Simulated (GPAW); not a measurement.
# NaCl: the dielectric function

NaCl in the cubic space group Fm3̄m; a = 5.620 Å. GPAW computed the response with LDA, with local fields in the random-phase approximation (RPA), on a mesh of 22 × 22 × 22 k-points, with Lorentzian lines of 0.20 eV full width, widened afterwards by a Gaussian of 0.26 eV to dampen the ripples of the k-mesh.

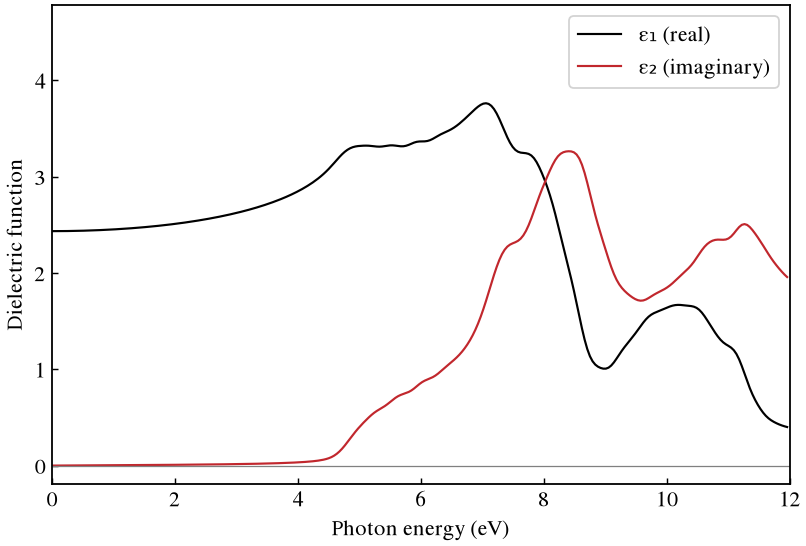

With the ions held still, the dielectric constant at zero frequency is 2.43; its root, 1.56, is the refractive index between the lattice vibrations and the gap. ε₂ is largest at 8.4 eV, where it reaches 3.26, with a further clear peak at 11.3 eV. Nowhere in the plot does ε₁ fall below zero. The smallest vertical gap on the mesh is 4.74 eV.

Small bumps, above all near the onset, can be left over from the k-mesh. The attraction between electron and hole is left out; with a gap this wide it binds excitons that shape the first part of a measured spectrum. LDA as a rule gives too small a gap, so direct absorption probably starts at a higher energy in the real crystal.

Wall times in the study that this comes from, which may hold more runs than are used here (GPAW, LDA, NaCl, 2 atoms, cutoff 450 eV), all on 1 thread of Intel Xeon Platinum 8259CL at 2.50GHz (Skylake/Cascade Lake), shared host:

| run | k-mesh | local-field cutoff | wall time |
| --- | --- | --- | --- |
| SCF | 7×7×7 | – | 5 s |
| states at fixed density | 22×22×22 | – | 2.5 min |
| dielectric function | 22×22×22 | 100 eV | 34 s |

Each time is that of one step. Some steps read the files of earlier runs, which need not all be listed here.
